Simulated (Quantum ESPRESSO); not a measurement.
# Angle-resolved view of the (110) face of bcc Li (6-atom slab), part 2 of 5

How far below the vacuum do the levels of the (110) face of bcc Li (6-atom slab) lie, and where along the normal do they sit?

Quantum ESPRESSO 7.5; DFT, PBEsol, plane waves, ultrasoft GBRV pseudopotentials, scalar-relativistic.

So far. Step 2 (Projected DOS and spectra): At the Fermi level the DOS is 0.50 states/eV a cell, and on the broadened curves Li 2p holds 90 % of the total there.

**3. Relaxation**

System of this step: Li. The cell holds 6 atoms: 6 Li. Its edges and angles: a = 3.039 Å, b = 4.963 Å, c = 25.407 Å, α = 90.0°, β = 90.0°, γ = 144.7°. It derives from Li. How the cell was made: stoichiometric; both faces alike. Regions: L1, 1 atom (1 Li); L2, 1 atom (1 Li); L3, 1 atom (1 Li); mid, 1 atom (1 Li); rest, 2 atoms (2 Li). Vacuum lies along c.

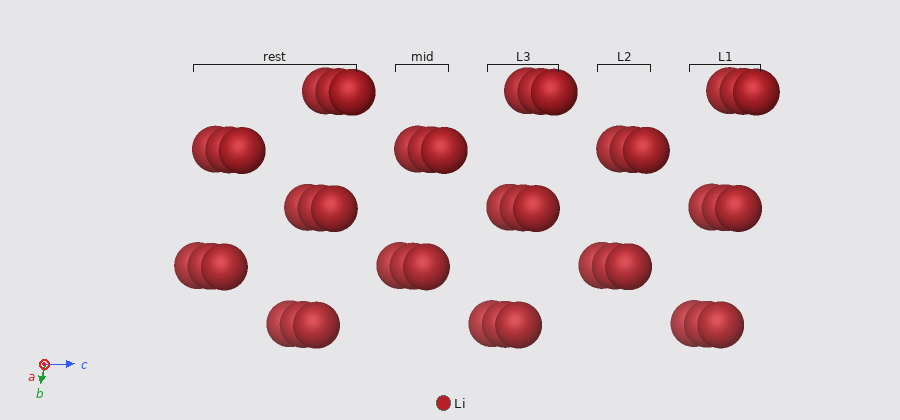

The cell of this step (lithium red). 2×2×1 cells are drawn. Some periodic images of atoms are drawn too.

Levels and vacuum steps follow bond lengths, so the atoms are relaxed first. 2 atoms are held to stand for the bulk.

Input file relax.in:

```
&control
  calculation = 'relax'
  prefix = 'pes'
  outdir = './tmp'
  pseudo_dir = './pp'
  tprnfor = .true.
  nstep = 45
  forc_conv_thr = 0.00117
/
&system
  ibrav = 0
  nat = 6
  ntyp = 1
  ecutwfc = 40.0
  ecutrho = 200.0
  occupations = 'smearing'
  nbnd = 17
  smearing = 'fd'
  degauss = 0.00367
/
&electrons
  conv_thr = 3.6e-08
  mixing_beta = 0.3
  electron_maxstep = 120
  mixing_mode = 'local-TF'
/
&ions
/
ATOMIC_SPECIES
Li 6.9400 li_pbesol_v1.4.uspp.F.UPF
CELL_PARAMETERS angstrom
 3.039142949 0.000000000 0.000000000
 -4.052190599 2.865331451 0.000000000
 0.000000000 0.000000000 25.407249136
ATOMIC_POSITIONS crystal
Li 1.000000000 1.000000000 0.744167503
Li 1.000000000 0.500000000 0.646500502
Li 1.000000000 1.000000000 0.548833501 0 0 0
Li 1.000000000 0.500000000 0.451166499 0 0 0
Li 1.000000000 1.000000000 0.353499498
Li 1.000000000 0.500000000 0.255832497
K_POINTS automatic
16 16 1 0 0 0
```

Run with:

```bash
OMP_NUM_THREADS=1 mpirun -n 4 pw.x -nk 4 -in relax.in > relax.out
```

What it wrote:

```text
[banner, memory and clock lines left out]
Program PWSCF v.7.5 starts

          URL

     Message from routine setup:
     using ibrav=0 with symmetry is DISCOURAGED, use correct ibrav instead

     G-vector sticks info

     bravais-lattice index     =            0
     lattice parameter (alat)  =       5.7431  a.u.
     unit-cell volume          =    1493.0703 (a.u.)^3
     number of atoms/cell      =            6
     number of atomic types    =            1
     number of electrons       =        18.00
     number of Kohn-Sham states=           17
     kinetic-energy cutoff     =      40.0000  Ry
     charge density cutoff     =     200.0000  Ry
     scf convergence threshold =      3.6E-08
     mixing beta               =       0.3000
     number of iterations used =            8  local-TF  mixing
     energy convergence thresh.=      1.0E-04
     force convergence thresh. =      1.2E-03
     Exchange-correlation= SLA  PW   PSX  PSC
                           (   1   4  10   8   0   0   0)
     nstep                     =           45

     celldm(1)=   5.743148  celldm(2)=   0.000000  celldm(3)=   0.000000
     celldm(4)=   0.000000  celldm(5)=   0.000000  celldm(6)=   0.000000

     crystal axes: (cart. coord. in units of alat)
               a(1) = (   1.000000   0.000000   0.000000 )
               a(2) = (  -1.333333   0.942809   0.000000 )
               a(3) = (   0.000000   0.000000   8.360005 )

     reciprocal axes: (cart. coord. in units 2 pi/alat)
               b(1) = (  1.000000  1.414214 -0.000000 )
               b(2) = (  0.000000  1.060660  0.000000 )
               b(3) = (  0.000000 -0.000000  0.119617 )

     PseudoPot. # 1 for Li read from file:
     ./pp/li_pbesol_v1.4.uspp.F.UPF
     Pseudo is Ultrasoft, Zval =  3.0
     Generated by new atomic code, or converted to UPF format
     Using radial grid of  751 points,  5 beta functions with:
                l(1) =   0
                l(2) =   0
                l(3) =   0
                l(4) =   1
                l(5) =   1
     Q(r) pseudized with 10 coefficients,  rinner =    1.150   1.150   1.150

     atomic species   valence    mass     pseudopotential
     Li                3.00     6.94000     Li( 1.00)

      4 Sym. Ops., with inversion, found ( 2 have fractional translation)

   Cartesian axes

     site n.     atom                  positions (alat units)
         1        Li     tau(   1) = (  -0.3333333   0.9428090   6.2212438  )
         2        Li     tau(   2) = (   0.3333333   0.4714045   5.4047472  )
         3        Li     tau(   3) = (  -0.3333333   0.9428090   4.5882506  )
         4        Li     tau(   4) = (   0.3333333   0.4714045   3.7717540  )
         5        Li     tau(   5) = (  -0.3333333   0.9428090   2.9552574  )
         6        Li     tau(   6) = (   0.3333333   0.4714045   2.1387609  )

     number of k points=   130  Fermi-Dirac smearing, width (Ry)=  0.0037

     Number of k-points >= 100: set verbosity='high' to print them.

     Dense  grid:    71135 G-vectors     FFT dimensions: (  25,  48, 225)

     Smooth grid:    51163 G-vectors     FFT dimensions: (  24,  40, 200)

     Initial potential from superposition of free atoms

     starting charge      15.2952, renormalised to      18.0000

     negative rho (up, down):  5.878E-05 0.000E+00
     Starting wfcs are   30 randomized atomic wfcs

     per-process dynamical memory:   108.8 Mb

     Self-consistent Calculation

     iteration #  1     ecut=    40.00 Ry     beta= 0.30
     Davidson diagonalization with overlap
     ethr =  1.00E-02,  avg # of iterations =  4.6

     negative rho (up, down):  4.641E-05 0.000E+00

     total energy              =     -86.61134305 Ry
     estimated scf accuracy    <       1.16379442 Ry

     iteration #  2     ecut=    40.00 Ry     beta= 0.30
     Davidson diagonalization with overlap
     ethr =  6.47E-03,  avg # of iterations =  1.0

     negative rho (up, down):  1.308E-04 0.000E+00

     total energy              =     -86.13233417 Ry
     estimated scf accuracy    <       0.74471268 Ry

     iteration #  3     ecut=    40.00 Ry     beta= 0.30
     Davidson diagonalization with overlap
     ethr =  4.14E-03,  avg # of iterations =  1.0

     negative rho (up, down):  4.853E-04 0.000E+00

     total energy              =     -86.16414658 Ry
     estimated scf accuracy    <       0.02960271 Ry

     iteration #  4     ecut=    40.00 Ry     beta= 0.30
     Davidson diagonalization with overlap
     ethr =  1.64E-04,  avg # of iterations =  4.0

     negative rho (up, down):  1.047E-03 0.000E+00

     total energy              =     -86.17816697 Ry
     estimated scf accuracy    <       0.00853151 Ry

     iteration #  5     ecut=    40.00 Ry     beta= 0.30
     Davidson diagonalization with overlap
     ethr =  4.74E-05,  avg # of iterations =  3.1

     negative rho (up, down):  9.991E-04 0.000E+00

     total energy              =     -86.17883252 Ry
     estimated scf accuracy    <       0.00052035 Ry

     iteration #  6     ecut=    40.00 Ry     beta= 0.30
     Davidson diagonalization with overlap
     c_bands:  1 eigenvalues not converged
     ethr =  2.89E-06,  avg # of iterations =  8.0

     negative rho (up, down):  7.912E-04 0.000E+00

     total energy              =     -86.17884817 Ry
     estimated scf accuracy    <       0.00050998 Ry

     iteration #  7     ecut=    40.00 Ry     beta= 0.30
     Davidson diagonalization with overlap
     ethr =  2.83E-06,  avg # of iterations =  1.5

     negative rho (up, down):  5.440E-04 0.000E+00

     total energy              =     -86.17886608 Ry
     estimated scf accuracy    <       0.00001977 Ry

     iteration #  8     ecut=    40.00 Ry     beta= 0.30
     Davidson diagonalization with overlap
     ethr =  1.10E-07,  avg # of iterations =  2.8

     negative rho (up, down):  1.162E-04 0.000E+00

     total energy              =     -86.17886352 Ry
     estimated scf accuracy    <       0.00000674 Ry

     iteration #  9     ecut=    40.00 Ry     beta= 0.30
     Davidson diagonalization with overlap
     ethr =  3.75E-08,  avg # of iterations =  4.0

     negative rho (up, down):  6.260E-05 0.000E+00

     total energy              =     -86.17886411 Ry
     estimated scf accuracy    <       0.00000057 Ry

     iteration # 10     ecut=    40.00 Ry     beta= 0.30
     Davidson diagonalization with overlap
     ethr =  3.18E-09,  avg # of iterations =  3.0

     negative rho (up, down):  8.514E-07 0.000E+00

     total energy              =     -86.17886335 Ry
     estimated scf accuracy    <       0.00000147 Ry

[...]
Energy error            =      1.4E-04 Ry
     Gradient error          =      2.2E-03 Ry/Bohr

     number of scf cycles    =  16
     number of bfgs steps    =  15

     energy             old  =     -86.1801922553 Ry
     energy             new  =     -86.1803281434 Ry

     CASE: energy            _new < energy            _old

     new trust radius        =       0.0527595314 bohr
     new conv_thr            =       0.0000000005 Ry

ATOMIC_POSITIONS (crystal)
[...]
Li               1.0000000000        1.0000000000        0.5488335010    0   0   0
Li               1.0000000000        0.5000000000        0.4511664990    0   0   0
[...]
XML data file
     NEW-OLD atomic charge density approx. for the potential

[...]
per-process dynamical memory:   117.2 Mb

     Self-consistent Calculation

[...]
End of self-consistent calculation

     Number of k-points >= 100: set verbosity='high' to print the bands.

     the Fermi energy is    -0.7822 ev

!    total energy              =     -86.18051368 Ry
[...]
smearing contrib. (-TS)   =      -0.00177058 Ry
     internal energy E=F+TS    =     -86.17874310 Ry

     The total energy is F=E-TS. E is the sum of the following terms:
     one-electron contribution =    -254.30764935 Ry
     hartree contribution      =     118.67097911 Ry
     xc contribution           =     -19.57507580 Ry
     ewald contribution        =      69.03300294 Ry

     convergence has been achieved in  12 iterations

     Forces acting on atoms (cartesian axes, Ry/au):

[...]
atom    5 type  1   force =     0.00000000    0.00000000    0.00192238
     atom    6 type  1   force =     0.00000000    0.00000000    0.00010723

     Total force =     0.002723     Total SCF correction =     0.000013
     Energy error            =      1.9E-04 Ry
     Gradient error          =      1.9E-03 Ry/Bohr

     number of scf cycles    =  17
     number of bfgs steps    =  16

     energy             old  =     -86.1803281434 Ry
     energy             new  =     -86.1805136834 Ry

     CASE: energy            _new < energy            _old

     new trust radius        =       0.0791392971 bohr
     new conv_thr            =       0.0000000006 Ry

ATOMIC_POSITIONS (crystal)
Li               1.0000000000        1.0000000000        0.7353464240
Li               1.0000000000        0.5000000000        0.6450274664
Li               1.0000000000        1.0000000000        0.5488335010    0   0   0
Li               1.0000000000        0.5000000000        0.4511664990    0   0   0
Li               1.0000000000        1.0000000000        0.3549725336
Li               1.0000000000        0.5000000000        0.2646535760

     XML data file
     NEW-OLD atomic charge density approx. for the potential

[...]
per-process dynamical memory:   117.2 Mb

     Self-consistent Calculation

[...]
c_bands:  1 eigenvalues not converged
[...]
negative rho (up, down):  7.520E-07 0.000E+00

[...]
negative rho (up, down):  7.200E-07 0.000E+00

     End of self-consistent calculation

     Number of k-points >= 100: set verbosity='high' to print the bands.

     the Fermi energy is    -0.7848 ev

!    total energy              =     -86.18072909 Ry
[...]
smearing contrib. (-TS)   =      -0.00174592 Ry
     internal energy E=F+TS    =     -86.17898317 Ry

     The total energy is F=E-TS. E is the sum of the following terms:
     one-electron contribution =    -257.96250495 Ry
     hartree contribution      =     120.50410698 Ry
     xc contribution           =     -19.57995793 Ry
     ewald contribution        =      70.85937274 Ry

     convergence has been achieved in  20 iterations

     Forces acting on atoms (cartesian axes, Ry/au):

     atom    1 type  1   force =     0.00000000    0.00000000    0.00007178
     atom    2 type  1   force =     0.00000000    0.00000000   -0.00137023
     atom    3 type  1   force =     0.00000000    0.00000000   -0.00026170
     atom    4 type  1   force =     0.00000000    0.00000000    0.00026170
     atom    5 type  1   force =     0.00000000    0.00000000    0.00137023
     atom    6 type  1   force =     0.00000000    0.00000000   -0.00007178

     Total force =     0.001940     Total SCF correction =     0.000009
     Energy error            =      2.2E-04 Ry
     Gradient error          =      1.4E-03 Ry/Bohr

     number of scf cycles    =  18
     number of bfgs steps    =  17

     energy             old  =     -86.1805136834 Ry
     energy             new  =     -86.1807290884 Ry

     CASE: energy            _new < energy            _old

     new trust radius        =       0.1187089456 bohr
     new conv_thr            =       0.0000000004 Ry

ATOMIC_POSITIONS (crystal)
Li               1.0000000000        1.0000000000        0.7328739773
Li               1.0000000000        0.5000000000        0.6428706415
Li               1.0000000000        1.0000000000        0.5488335010    0   0   0
Li               1.0000000000        0.5000000000        0.4511664990    0   0   0
Li               1.0000000000        1.0000000000        0.3571293585
Li               1.0000000000        0.5000000000        0.2671260227

     XML data file
     NEW-OLD atomic charge density approx. for the potential

     negative rho (up, down):  1.704E-05 0.000E+00

     per-process dynamical memory:   117.2 Mb

     Self-consistent Calculation

[...]
c_bands:  1 eigenvalues not converged
     c_bands:  1 eigenvalues not converged
[...]
total energy              =     -86.18089041 Ry
     estimated scf accuracy    <       0.00203213 Ry

     iteration #  6     ecut=    40.00 Ry     beta= 0.30
     Davidson diagonalization with overlap
     ethr =  1.13E-05,  avg # of iterations =  1.9

     total energy              =     -86.18089336 Ry
     estimated scf accuracy    <       0.00138802 Ry

     iteration #  7     ecut=    40.00 Ry     beta= 0.30
     Davidson diagonalization with overlap
     ethr =  7.71E-06,  avg # of iterations =  1.7

     total energy              =     -86.18075905 Ry
     estimated scf accuracy    <       0.00149202 Ry

     iteration #  8     ecut=    40.00 Ry     beta= 0.30
     Davidson diagonalization with overlap
     ethr =  7.71E-06,  avg # of iterations =  1.9

     total energy              =     -86.18084496 Ry
     estimated scf accuracy    <       0.00000630 Ry

     iteration #  9     ecut=    40.00 Ry     beta= 0.30
     Davidson diagonalization with overlap
     ethr =  3.50E-08,  avg # of iterations =  4.4

     negative rho (up, down):  3.695E-08 0.000E+00

     total energy              =     -86.18085858 Ry
     estimated scf accuracy    <       0.00001334 Ry

     iteration # 10     ecut=    40.00 Ry     beta= 0.30
     Davidson diagonalization with overlap
     ethr =  3.50E-08,  avg # of iterations =  3.5

     negative rho (up, down):  2.074E-06 0.000E+00

     total energy              =     -86.18085817 Ry
     estimated scf accuracy    <       0.00001688 Ry

     iteration # 11     ecut=    40.00 Ry     beta= 0.30
     Davidson diagonalization with overlap
     ethr =  3.50E-08,  avg # of iterations =  1.5

     negative rho (up, down):  1.822E-06 0.000E+00

     total energy              =     -86.18085843 Ry
     estimated scf accuracy    <       0.00000168 Ry

     iteration # 12     ecut=    40.00 Ry     beta= 0.30
     Davidson diagonalization with overlap
     ethr =  9.36E-09,  avg # of iterations =  1.1

     negative rho (up, down):  1.241E-06 0.000E+00

     total energy              =     -86.18085850 Ry
     estimated scf accuracy    <       0.00000005 Ry

     iteration # 13     ecut=    40.00 Ry     beta= 0.30
     Davidson diagonalization with overlap
     ethr =  2.98E-10,  avg # of iterations =  3.1

     negative rho (up, down):  1.184E-06 0.000E+00
```

It took 31 min on 4 MPI ranks of Arm Neoverse V1, shared host.

The steps of the relaxation:

| step | energy less that of the first step (eV) | largest force (eV/Å) |
| --- | --- | --- |
| 1 | 0.0000 | 0.1143 |
| 2 | -0.0007 | 0.1127 |
| 3 | -0.0014 | 0.1103 |
| 4 | -0.0025 | 0.1072 |
| 5 | -0.0040 | 0.1024 |
| 6 | -0.0061 | 0.0951 |
| 7 | -0.0089 | 0.0839 |
| 8 | -0.0120 | 0.0663 |
| 9 | -0.0146 | 0.0388 |
| 10 | -0.0151 | 0.0551 |
| 11 | -0.0153 | 0.0572 |
| 12 | -0.0156 | 0.0586 |
| 13 | -0.0160 | 0.0597 |
| 14 | -0.0168 | 0.0601 |
| 15 | -0.0181 | 0.0592 |
| 16 | -0.0199 | 0.0563 |
| 17 | -0.0225 | 0.0494 |
| 18 | -0.0254 | 0.0352 |
| 19 | -0.0271 | 0.0421 |
| 20 | -0.0272 | 0.0409 |

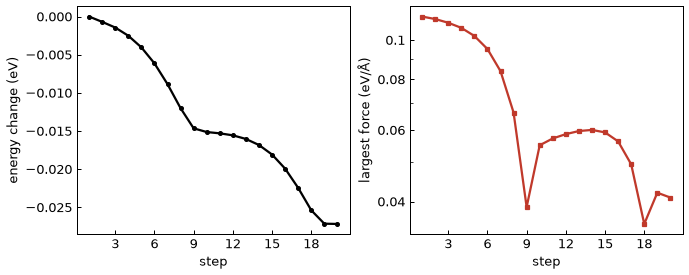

Energy and largest force along the relaxation.

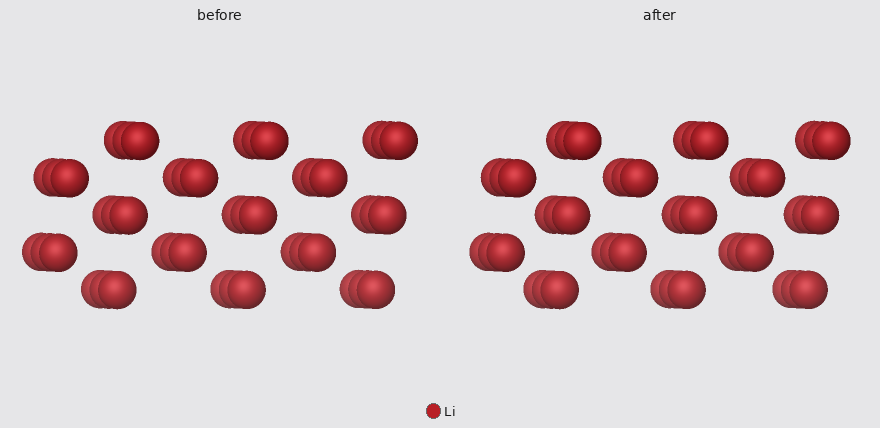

Before and after, at one scale.

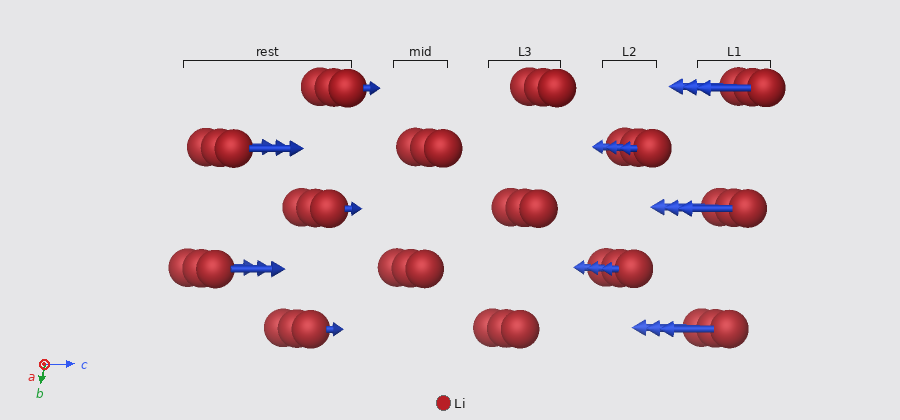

Displacements in the relaxation, exaggerated; the longest in the cell stands for 0.28 Å. 2×2×1 cells are drawn. Some periodic images of atoms are drawn too.

The atoms that moved most (Å):

| atom | dx | dy | dz | length |
| --- | --- | --- | --- | --- |
| Li1 | 0.000 | 0.000 | -0.282 | 0.282 |
| Li6 | 0.000 | 0.000 | 0.282 | 0.282 |
| Li5 | 0.000 | 0.000 | 0.090 | 0.090 |
| Li2 | 0.000 | 0.000 | -0.090 | 0.090 |

The relaxed structure:

```cif
data_structure
_symmetry_space_group_name_H-M 'P 1'
_symmetry_Int_Tables_number 1
_cell_length_a 3.0391
_cell_length_b 4.9629
_cell_length_c 25.4073
_cell_angle_alpha 90.000
_cell_angle_beta 90.000
_cell_angle_gamma 144.736
_cell_volume 221.25
loop_
_atom_site_label
_atom_site_type_symbol
_atom_site_fract_x
_atom_site_fract_y
_atom_site_fract_z
_atom_site_occupancy
Li1 Li 0.00000 0.00000 0.73308 1
Li2 Li 0.00000 0.50000 0.64295 1
Li3 Li 0.00000 0.00000 0.54883 1
Li4 Li 0.00000 0.50000 0.45117 1
Li5 Li 0.00000 0.00000 0.35705 1
Li6 Li 0.00000 0.50000 0.26692 1
```

Numbers from this step:

| Quantity | Value |
| --- | --- |
| free energy | -1172.5503 eV |
| Fermi energy | -0.7899 eV |

The relaxation ends 4.5 meV an atom lower, with a reported largest force of 0.041 eV/Å.

(Continued in part 3 of 5.)

[Logs are printed without paths, hosts, clocks, repeated set-up lines and the standing remarks that a program may print on its own settings, such as how far it seeks lower states.]

[Hosts, paths, dates, database ids (printed as entryN), source tags and the programs' standing remarks are cut or masked in the printed files.]

[Maps of the electrostatic potential energy from the unnamed code leave out the sawtooth potential of an applied field or a dipole correction, so their vacuum need not be flat; work functions include it.]
